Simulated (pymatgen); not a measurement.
# X-ray powder lines of CdGeAs₂

CdGeAs₂ (space group I4̄2d, No. 122), with a = 5.978 Å and c = 11.329 Å (computed by DFT). This is a computed pattern, not a measured one: kinematic X-ray intensities for X-rays of 0.1173 Å from 2° to 4°, with B factors of 0.6 to 0.7 Å² and neutral spherical atoms. Lines under 1 % of the strongest are left out.

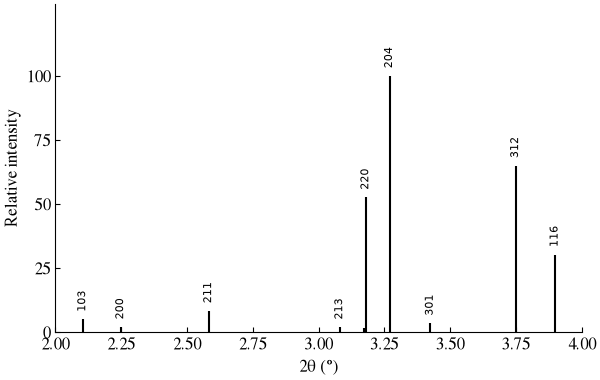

The highest line, (204), stands at 2θ = 3.27° (d = 2.056 Å). The next strongest, (312) at 3.75°, reaches 65 % of it. No line with an odd h + k + l appears, since the cell is body-centred. Towards low angles the pattern ends with (103) at 2.10°, from planes 3.192 Å apart. Four lines reach a fifth of the strongest: (220), (204), (312) and (116).

The nine strongest lines:

```
2θ (°)  d (Å)  hkl  planes  relative intensity
  2.10  3.192  103       8                   5
  2.25  2.989  200       4                   2
  2.58  2.602  211      16                   8
  3.08  2.182  213      16                   2
  3.18  2.114  220       4                  53
  3.27  2.056  204       8                 100
  3.42  1.962  301       8                   3
  3.75  1.793  312      16                  65
  3.90  1.724  116       8                  30
```

The run (pymatgen, X-ray powder pattern, CdGeAs2) took 1.7 s on 1 thread of Intel Xeon Platinum 8259CL at 2.50GHz (Skylake/Cascade Lake), shared host.
